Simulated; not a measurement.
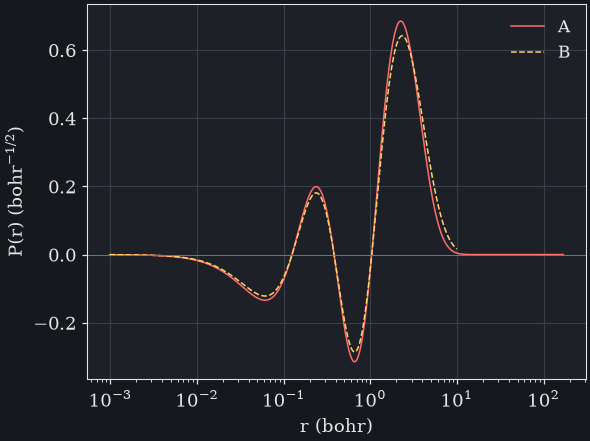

A free Sb atom was computed in two configurations: [Kr] 4d10 5s2 5p2 7f1; [Kr] 4d10 5s2 5p3. Method: scalar-relativistic Kohn-Sham, BLYP, spin-unpolarised, spherical densities, finite nucleus; computed with the in-house radial solver.

The plot shows P(r) = r R(r) of the 5p orbital in both runs (large components where relativistic).

### Assign A and B.

A is [Kr] 4d10 5s2 5p2 7f1 (⟨r⟩ = 2.68 bohr, eigenvalue −11.4 eV); B is [Kr] 4d10 5s2 5p3 (⟨r⟩ = 2.93 bohr, eigenvalue −4.69 eV). The orbital is smaller where the other electrons screen the nucleus less.

Time and hardware: of two timed runs behind this, the shorter needed 0.15 s of wall time and the longer 0.18 s, on one thread (processor not recorded).
